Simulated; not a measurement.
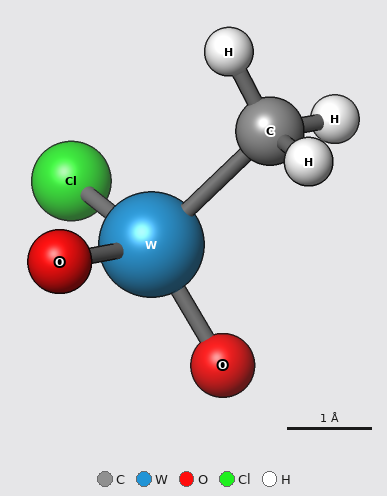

*The starting structure (ball-and-stick view, seen at a tilt). Sticks mark near contacts.*

Bond lengths as drawn: Cl–W 2.27 Å, C–H 1.09 Å, C–W 2.10 Å and O–W 1.70 Å.

Molecular dynamics, with input and output: CH₃ClO₂W (part 1 of 2)

System: CH₃ClO₂W.
Method: RKS revPBE/def2-SVP.

The geometry comes from this level: PBE0-D4/def2-TZVP.

What the program printed
```
Functional definition: revPBE
  name "revPBE"
  cite "Zhang & Yang, Phys. Rev. Lett. 80, 890 (1998) doi:10.1103/PhysRevLett.80.890"
  cite "Perdew, Burke & Ernzerhof, Phys. Rev. Lett. 77, 3865 (1996) doi:10.1103/PhysRevLett.77.3865"
  parameter kappa = 1.245
  parameter beta = 0.06672455060314922
  exchange = pbe_x(kappa = kappa, mu = beta*pi^2/3)
  correlation = pbe_c(beta = beta)
1120 factors; their error is unknown
mean field evaluation 1: about -19502.7278 eV, gradient 1.0e2 eV
mean field evaluation 2: about -19195.2976 eV, gradient 3.3e2 eV
mean field evaluation 4: about -19521.1045 eV, gradient 3.2e1 eV
mean field evaluation 8: about -19523.5127 eV, gradient 4.5e-1 eV
mean field evaluation 16: about -19523.4645 eV, gradient 1.3e-3 eV
mean field -19523.46453287 eV, -717.4740881033 hartree, gradient 1.9e-5 eV, S^2 0.000000; 0 other end points of the search recorded, 0 dependent functions left out
the calculation of the forces begins
reference -19523.46461189 eV, -717.4740910074 hartree; 28, 28 occupied and 79, 79 virtual orbitals, 1120 factors
md step     0: t =     0.00 fs  T =   300.0 K  F+E_penalty+E_count = -19523.46453287 eV  E_kin = 0.232668 eV  conserved = -19523.23186487 eV  (31 SCF iters)
these checks for a lower state are left out or cut short: starts, cluster_reference, orbital_swaps, neighbouring_geometries, increment
1120 factors; their error is unknown
mean field -19523.46499076 eV, -717.4741049306 hartree, gradient 7.3e-6 eV, S^2 0.000000; 0 other end points of the search recorded, 0 dependent functions left out
the calculation of the forces begins
reference -19523.46506975 eV, -717.4741078333 hartree; 28, 28 occupied and 79, 79 virtual orbitals, 1120 factors
md step     1: t =     1.00 fs  T =   302.2 K  F+E_penalty+E_count = -19523.46499076 eV  E_kin = 0.234352 eV  conserved = -19523.23063859 eV  (34 SCF iters)
[... from here on the SCF iterations and repeated set-up lines of each step are left out, up to the last step ...]
md step     2: t =     2.00 fs  T =   257.0 K  F+E_penalty+E_count = -19523.42706083 eV  E_kin = 0.199299 eV  conserved = -19523.22776194 eV  (34 SCF iters)
md step     3: t =     3.00 fs  T =   214.7 K  F+E_penalty+E_count = -19523.39234320 eV  E_kin = 0.166494 eV  conserved = -19523.22584870 eV  (34 SCF iters)
md step     4: t =     4.00 fs  T =   212.9 K  F+E_penalty+E_count = -19523.39071946 eV  E_kin = 0.165092 eV  conserved = -19523.22562750 eV  (34 SCF iters)
md step     5: t =     5.00 fs  T =   255.2 K  F+E_penalty+E_count = -19523.42531450 eV  E_kin = 0.197946 eV  conserved = -19523.22736828 eV  (34 SCF iters)
md step     6: t =     6.00 fs  T =   307.4 K  F+E_penalty+E_count = -19523.46885630 eV  E_kin = 0.238434 eV  conserved = -19523.23042238 eV  (34 SCF iters)
md step     7: t =     7.00 fs  T =   317.1 K  F+E_penalty+E_count = -19523.47763986 eV  E_kin = 0.245947 eV  conserved = -19523.23169295 eV  (34 SCF iters)
md step     8: t =     8.00 fs  T =   272.7 K  F+E_penalty+E_count = -19523.43947018 eV  E_kin = 0.211461 eV  conserved = -19523.22800931 eV  (34 SCF iters)
md step     9: t =     9.00 fs  T =   239.4 K  F+E_penalty+E_count = -19523.41019852 eV  E_kin = 0.185633 eV  conserved = -19523.22456528 eV  (33 SCF iters)
md step    10: t =    10.00 fs  T =   269.2 K  F+E_penalty+E_count = -19523.43668762 eV  E_kin = 0.208786 eV  conserved = -19523.22790170 eV  (34 SCF iters)
md step    11: t =    11.00 fs  T =   312.7 K  F+E_penalty+E_count = -19523.47406240 eV  E_kin = 0.242512 eV  conserved = -19523.23155084 eV  (34 SCF iters)
md step    12: t =    12.00 fs  T =   304.2 K  F+E_penalty+E_count = -19523.46670424 eV  E_kin = 0.235893 eV  conserved = -19523.23081125 eV  (34 SCF iters)
md step    13: t =    13.00 fs  T =   246.3 K  F+E_penalty+E_count = -19523.41934342 eV  E_kin = 0.191013 eV  conserved = -19523.22833058 eV  (34 SCF iters)
md step    14: t =    14.00 fs  T =   182.0 K  F+E_penalty+E_count = -19523.36754526 eV  E_kin = 0.141152 eV  conserved = -19523.22639330 eV  (35 SCF iters)
md step    15: t =    15.00 fs  T =   148.9 K  F+E_penalty+E_count = -19523.34129018 eV  E_kin = 0.115514 eV  conserved = -19523.22577621 eV  (35 SCF iters)
md step    16: t =    16.00 fs  T =   158.0 K  F+E_penalty+E_count = -19523.34959558 eV  E_kin = 0.122573 eV  conserved = -19523.22702297 eV  (34 SCF iters)
md step    17: t =    17.00 fs  T =   184.4 K  F+E_penalty+E_count = -19523.37276717 eV  E_kin = 0.143013 eV  conserved = -19523.22975457 eV  (35 SCF iters)
md step    18: t =    18.00 fs  T =   181.5 K  F+E_penalty+E_count = -19523.37186770 eV  E_kin = 0.140764 eV  conserved = -19523.23110386 eV  (33 SCF iters)
md step    19: t =    19.00 fs  T =   135.5 K  F+E_penalty+E_count = -19523.33307126 eV  E_kin = 0.105121 eV  conserved = -19523.22794988 eV  (34 SCF iters)
md step    20: t =    20.00 fs  T =   103.0 K  F+E_penalty+E_count = -19523.30460474 eV  E_kin = 0.079849 eV  conserved = -19523.22475568 eV  (34 SCF iters)
md step    21: t =    21.00 fs  T =   133.1 K  F+E_penalty+E_count = -19523.33058762 eV  E_kin = 0.103217 eV  conserved = -19523.22737048 eV  (35 SCF iters)
md step    22: t =    22.00 fs  T =   188.4 K  F+E_penalty+E_count = -19523.37646453 eV  E_kin = 0.146116 eV  conserved = -19523.23034821 eV  (35 SCF iters)
md step    23: t =    23.00 fs  T =   213.8 K  F+E_penalty+E_count = -19523.39589254 eV  E_kin = 0.165779 eV  conserved = -19523.23011354 eV  (34 SCF iters)
md step    24: t =    24.00 fs  T =   202.8 K  F+E_penalty+E_count = -19523.38612788 eV  E_kin = 0.157312 eV  conserved = -19523.22881593 eV  (34 SCF iters)
md step    25: t =    25.00 fs  T =   177.7 K  F+E_penalty+E_count = -19523.36531170 eV  E_kin = 0.137837 eV  conserved = -19523.22747502 eV  (34 SCF iters)
md step    26: t =    26.00 fs  T =   164.3 K  F+E_penalty+E_count = -19523.35400364 eV  E_kin = 0.127422 eV  conserved = -19523.22658189 eV  (34 SCF iters)
md step    27: t =    27.00 fs  T =   177.7 K  F+E_penalty+E_count = -19523.36498333 eV  E_kin = 0.137805 eV  conserved = -19523.22717817 eV  (34 SCF iters)
md step    28: t =    28.00 fs  T =   205.2 K  F+E_penalty+E_count = -19523.38853445 eV  E_kin = 0.159173 eV  conserved = -19523.22936140 eV  (34 SCF iters)
md step    29: t =    29.00 fs  T =   209.9 K  F+E_penalty+E_count = -19523.39362753 eV  E_kin = 0.162807 eV  conserved = -19523.23082013 eV  (34 SCF iters)
md step    30: t =    30.00 fs  T =   173.6 K  F+E_penalty+E_count = -19523.36337620 eV  E_kin = 0.134600 eV  conserved = -19523.22877589 eV  (34 SCF iters)
md step    31: t =    31.00 fs  T =   133.6 K  F+E_penalty+E_count = -19523.32971383 eV  E_kin = 0.103639 eV  conserved = -19523.22607503 eV  (34 SCF iters)
md step    32: t =    32.00 fs  T =   133.9 K  F+E_penalty+E_count = -19523.33105829 eV  E_kin = 0.103841 eV  conserved = -19523.22721728 eV  (35 SCF iters)
md step    33: t =    33.00 fs  T =   161.1 K  F+E_penalty+E_count = -19523.35398094 eV  E_kin = 0.124905 eV  conserved = -19523.22907575 eV  (34 SCF iters)
md step    34: t =    34.00 fs  T =   180.7 K  F+E_penalty+E_count = -19523.36955912 eV  E_kin = 0.140145 eV  conserved = -19523.22941367 eV  (34 SCF iters)
md step    35: t =    35.00 fs  T =   179.4 K  F+E_penalty+E_count = -19523.36825007 eV  E_kin = 0.139123 eV  conserved = -19523.22912740 eV  (34 SCF iters)
md step    36: t =    36.00 fs  T =   161.6 K  F+E_penalty+E_count = -19523.35332635 eV  E_kin = 0.125309 eV  conserved = -19523.22801749 eV  (34 SCF iters)
md step    37: t =    37.00 fs  T =   147.3 K  F+E_penalty+E_count = -19523.34090399 eV  E_kin = 0.114241 eV  conserved = -19523.22666267 eV  (34 SCF iters)
md step    38: t =    38.00 fs  T =   159.2 K  F+E_penalty+E_count = -19523.35015329 eV  E_kin = 0.123492 eV  conserved = -19523.22666157 eV  (33 SCF iters)
md step    39: t =    39.00 fs  T =   195.7 K  F+E_penalty+E_count = -19523.38033432 eV  E_kin = 0.151791 eV  conserved = -19523.22854368 eV  (35 SCF iters)
md step    40: t =    40.00 fs  T =   224.1 K  F+E_penalty+E_count = -19523.40427804 eV  E_kin = 0.173797 eV  conserved = -19523.23048110 eV  (35 SCF iters)
md step    41: t =    41.00 fs  T =   215.1 K  F+E_penalty+E_count = -19523.39653642 eV  E_kin = 0.166810 eV  conserved = -19523.22972651 eV  (35 SCF iters)
md step    42: t =    42.00 fs  T =   183.9 K  F+E_penalty+E_count = -19523.37010597 eV  E_kin = 0.142641 eV  conserved = -19523.22746501 eV  (35 SCF iters)
md step    43: t =    43.00 fs  T =   168.7 K  F+E_penalty+E_count = -19523.35809133 eV  E_kin = 0.130872 eV  conserved = -19523.22721971 eV  (34 SCF iters)
md step    44: t =    44.00 fs  T =   179.3 K  F+E_penalty+E_count = -19523.36709538 eV  E_kin = 0.139095 eV  conserved = -19523.22800034 eV  (34 SCF iters)
md step    45: t =    45.00 fs  T =   200.3 K  F+E_penalty+E_count = -19523.38439741 eV  E_kin = 0.155359 eV  conserved = -19523.22903798 eV  (34 SCF iters)
md step    46: t =    46.00 fs  T =   208.0 K  F+E_penalty+E_count = -19523.39133000 eV  E_kin = 0.161351 eV  conserved = -19523.22997914 eV  (34 SCF iters)
md step    47: t =    47.00 fs  T =   185.9 K  F+E_penalty+E_count = -19523.37323748 eV  E_kin = 0.144174 eV  conserved = -19523.22906306 eV  (34 SCF iters)
md step    48: t =    48.00 fs  T =   148.6 K  F+E_penalty+E_count = -19523.34225724 eV  E_kin = 0.115243 eV  conserved = -19523.22701461 eV  (35 SCF iters)
md step    49: t =    49.00 fs  T =   130.7 K  F+E_penalty+E_count = -19523.32749598 eV  E_kin = 0.101354 eV  conserved = -19523.22614180 eV  (34 SCF iters)
these checks for a lower state are left out or cut short: starts, cluster_reference, orbital_swaps, neighbouring_geometries, increment
1120 factors; their error is unknown
mean field evaluation 416: about -19523.3416 eV, gradient 9.1e-4 eV
mean field -19523.34163675 eV, -717.4695717545 hartree, gradient 7.8e-6 eV, S^2 0.000000; 0 other end points of the search recorded, 0 dependent functions left out
the calculation of the forces begins
reference -19523.34171606 eV, -717.4695746689 hartree; 28, 28 occupied and 79, 79 virtual orbitals, 1120 factors
1120 factors; their error is unknown
mean field -19523.34163675 eV, -717.4695717545 hartree, gradient 1.0e-5 eV, S^2 0.000000; 1 other end points of the search recorded, 0 dependent functions left out
the calculation of the forces begins
reference -19523.34171606 eV, -717.4695746689 hartree; 28, 28 occupied and 79, 79 virtual orbitals, 1120 factors
md step    50: t =    50.00 fs  T =   147.3 K  F+E_penalty+E_count = -19523.34163675 eV  E_kin = 0.114216 eV  conserved = -19523.22742103 eV  (34 SCF iters)
```

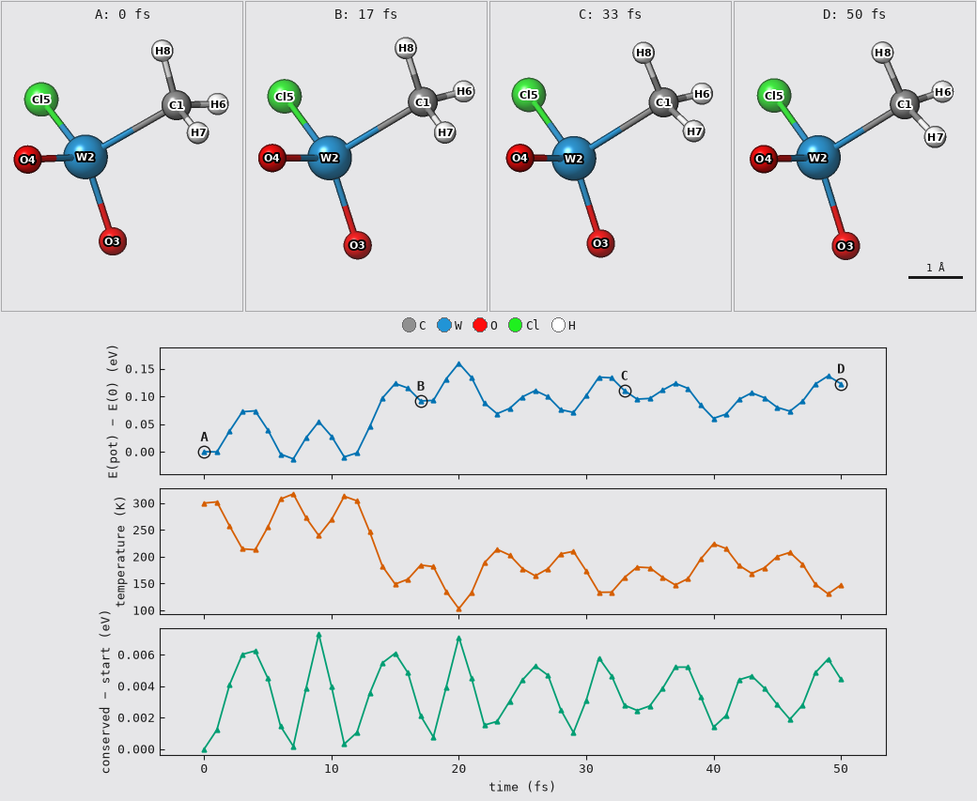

*Frames of the molecular dynamics (ball-and-stick, seen at a tilt) above the curves, on which the letters mark them.*

The trajectory kept here has 51 frames over 50 fs. The temperature starts at 300 K, ranges from 103 to 317 K and averages 175 K over the second half. The potential energy ends 0.123 eV above its first value. The conserved quantity stays within 0.0073 eV. After an unweighted best fit of the last frame on the first, the root-mean-square displacement is 0.15 Å.

```
Total energy: -19523.34171606 eV, -717.4695746689 hartree
Atom 0 at    -0.942931    -0.258233     0.427648 Å, force    -1.413798    -0.744728     0.736687 eV/Å
Atom 1 at     0.862154     0.170584    -0.444964 Å, force     1.623153    -1.424315    -1.166667 eV/Å
Atom 2 at     2.066108    -0.704484     0.477870 Å, force    -0.950477     0.942469    -0.473335 eV/Å
Atom 3 at     0.683851    -0.729083    -1.934125 Å, force     0.189011     0.964108     0.994207 eV/Å
Atom 4 at     1.101521     2.486811    -0.652559 Å, force     0.052723    -0.339592     0.011074 eV/Å
Atom 5 at    -1.049130     0.387080     1.356288 Å, force    -0.034501    -0.448014    -0.475825 eV/Å
Atom 6 at    -1.051526    -1.374498     0.722431 Å, force     0.003212     1.391567    -0.398371 eV/Å
Atom 7 at    -1.735942     0.036173    -0.345418 Å, force     0.530677    -0.341495     0.772230 eV/Å
Dipole moment:    -0.518656     0.216248     0.279359 e Å
```

Trajectory as extended XYZ (Å, eV, eV/Å), 25 of the 51 frames kept, from step=0 to step=50
```
8
Properties=species:S:1:pos:R:3:forces:R:3 step=0 time_fs=0.0 energy=-19523.46453 temperature=300.0
C    -0.9579   -0.2848    0.5110    0.2311   0.0197  -0.1222
W     0.8515    0.1689   -0.4523   -0.8561   0.9491   0.4288
O     2.0455   -0.5797    0.4926    1.1030  -0.7602   0.8188
O     0.7628   -0.6361   -1.9433   -0.0361  -0.8105  -1.3442
Cl    1.1356    2.4097   -0.6539    0.1191   0.7618  -0.0804
H    -0.9539    0.1619    1.5101   -0.0094   0.2231   0.5297
H    -1.0958   -1.3635    0.6096   -0.1054  -0.5864   0.0696
H    -1.7878    0.1237   -0.0738   -0.4462   0.2034  -0.3000
8
Properties=species:S:1:pos:R:3:forces:R:3 step=2 time_fs=2.0 energy=-19523.42706 temperature=257.0
C    -0.9701   -0.2847    0.5062   -0.1873   0.9279   1.3512
W     0.8534    0.1673   -0.4525   -1.0327   1.1826   0.6017
O     2.0465   -0.5823    0.4926    1.1021  -0.7749   0.7938
O     0.7551   -0.6378   -1.9420   -0.0170  -0.8382  -1.3732
Cl    1.1342    2.4198   -0.6541    0.1032   0.5520  -0.0702
H    -0.9834    0.1675    1.5864   -0.0036  -0.4180  -1.5101
H    -1.0962   -1.3641    0.6430   -0.1388  -0.5066  -0.0758
H    -1.8126    0.1227   -0.1120    0.1741  -0.1249   0.2827
8
Properties=species:S:1:pos:R:3:forces:R:3 step=4 time_fs=4.0 energy=-19523.39072 temperature=212.9
C    -0.9829   -0.2819    0.5054   -0.4256   0.4043   1.5252
W     0.8552    0.1660   -0.4525   -1.0508   1.1581   0.6434
O     2.0501   -0.5868    0.4946    0.9261  -0.6712   0.6463
O     0.7473   -0.6415   -1.9440    0.0084  -0.7344  -1.1719
Cl    1.1329    2.4305   -0.6544    0.0839   0.3305  -0.0555
H    -1.0131    0.1588    1.6090    0.0259  -0.4015  -1.9008
H    -1.1017   -1.3823    0.6731   -0.0743   0.2203  -0.3037
H    -1.8315    0.1173   -0.1401    0.5064  -0.3060   0.6169
8
Properties=species:S:1:pos:R:3:forces:R:3 step=6 time_fs=6.0 energy=-19523.46886 temperature=307.4
C    -0.9969   -0.2779    0.5094   -0.0709  -0.6283   0.5704
W     0.8567    0.1648   -0.4524   -0.9335   0.9200   0.5649
O     2.0560   -0.5928    0.4981    0.6057  -0.4713   0.4003
O     0.7395   -0.6469   -1.9487    0.0401  -0.5213  -0.7749
Cl    1.1317    2.4416   -0.6548    0.0605   0.1027  -0.0356
H    -1.0417    0.1361    1.5625    0.0226   0.1748  -0.7031
H    -1.1100   -1.3930    0.6919   -0.0073   0.6261  -0.4684
H    -1.8324    0.1010   -0.1459    0.2828  -0.2026   0.4465
8
Properties=species:S:1:pos:R:3:forces:R:3 step=8 time_fs=8.0 energy=-19523.43947 temperature=272.7
C    -1.0110   -0.2759    0.5148    0.7784  -1.5626  -1.4000
W     0.8580    0.1639   -0.4522   -0.7281   0.5759   0.4188
O     2.0632   -0.6000    0.5026    0.2016  -0.2183   0.0969
O     0.7319   -0.6535   -1.9553    0.0777  -0.2466  -0.2660
Cl    1.1305    2.4528   -0.6552    0.0357  -0.1228  -0.0141
H    -1.0698    0.1213    1.4927   -0.0530   1.1624   1.7146
H    -1.1187   -1.3816    0.6931    0.0137   0.3143  -0.4293
H    -1.8235    0.0774   -0.1356   -0.3259   0.0976  -0.1210
```

Timing: a run of the calculation behind this (8 atoms in its input) took 1.7 min of wall time on 4 threads of Arm Neoverse N1. Launch command: `dft run in.yaml --threads 4 --pin off --events-out ev --progress --plain --max-ram 10444MiB`. The host was shared, and the program was a development build.
